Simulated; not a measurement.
# Mg2ZnO3: a single-point run

Aim: a sound single-point run of Mg2ZnO3. The structure is shown as the input types it.

Program: an electronic-structure code. Level of theory: density functional or hybrid calculation with the settings of its input, plane waves (as first typed). These are calculated values, not measurements.

### 1 The system as given

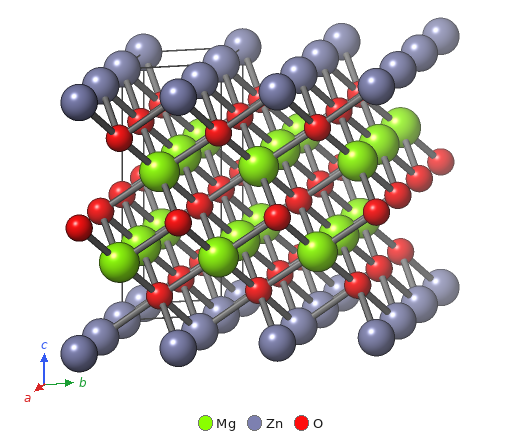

The starting structure, seen slightly off an axis (magnesium green, zinc blue, oxygen red). 3×3×1 cells are drawn. Atoms on the faces are drawn again on the opposite ones.

Coordinates:

```cif
data_structure
_symmetry_space_group_name_H-M 'P 1'
_symmetry_Int_Tables_number 1
_cell_length_a 2.9912
_cell_length_b 2.9912
_cell_length_c 7.3061
_cell_angle_alpha 90.000
_cell_angle_beta 90.000
_cell_angle_gamma 120.000
_cell_volume 56.61
loop_
_atom_site_label
_atom_site_type_symbol
_atom_site_fract_x
_atom_site_fract_y
_atom_site_fract_z
_atom_site_occupancy
Mg1 Mg 0.33333 0.66667 0.66592 1
Mg2 Mg 0.66667 0.33333 0.33408 1
Zn1 Zn 0.00000 0.00000 0.00000 1
O1 O 0.33333 0.66667 0.17174 1
O2 O 0.66667 0.33333 0.82826 1
O3 O 0.00000 0.00000 0.50000 1
```

### 2 The run

Input file input.yaml:

```yaml
crystal:
  lattice:
    - [2.9912043487, 0.0, 0.0]
    - [-1.4956021743, 2.5904589539, 0.0]
    - [0.0, 0.0, 7.3061051331]
  atoms:
    - { symbol: Mg, position: [0.3333333333, 0.6666666667, 0.6659208985] }
    - { symbol: Mg, position: [0.6666666667, 0.3333333333, 0.3340791015] }
    - { symbol: Zn, position: [0.0, 0.0, 0.0] }
    - { symbol: O, position: [0.3333333333, 0.6666666667, 0.1717360262] }
    - { symbol: O, position: [0.6666666667, 0.3333333333, 0.8282639738] }
    - { symbol: O, position: [0.0, 0.0, 0.5] }
kpoints:
  mp_grid: { grid: [6, 6, 2] }
hamiltonian:
  xc: r2scan
scf:
  occupations: { method: fixed }
  n_extra_bands: 5
  max_iter: 65
output:
  forces: true
  stress: true
  eigenvalues: true
basis:
  ecutwfc: 80
```

The run is started by

```bash
dft run input.yaml --threads 4 --pin off --max-ram 4608MiB --backend cpu --events-out ev --progress --plain --runs-dir out
```

Q: Will this input give a usable result? If not, why, and what should change?

The SCF settled after 11 cycles, but the program rejected the state: the PAW expansion on Zn puts 2.5 electrons into one spin orbital, where Pauli's rule allows one and the program refuses over 2. Such a state lies outside what the potentials can describe, so there is no result.

In the input, basis.ecutwfc is 80. With so few plane waves the basis is incomplete by a wide margin. The potentials' recommended cutoff is 500 eV.

The cure: delete basis.ecutwfc (the default then holds).

Run time: the run behind this (6 atoms in its input) lasted 0.37 s of wall time on 4 threads of Intel Xeon 6975P-C (Granite Rapids), with a peak memory of 0.31 GiB. The host was shared with other jobs. The program was a development build.
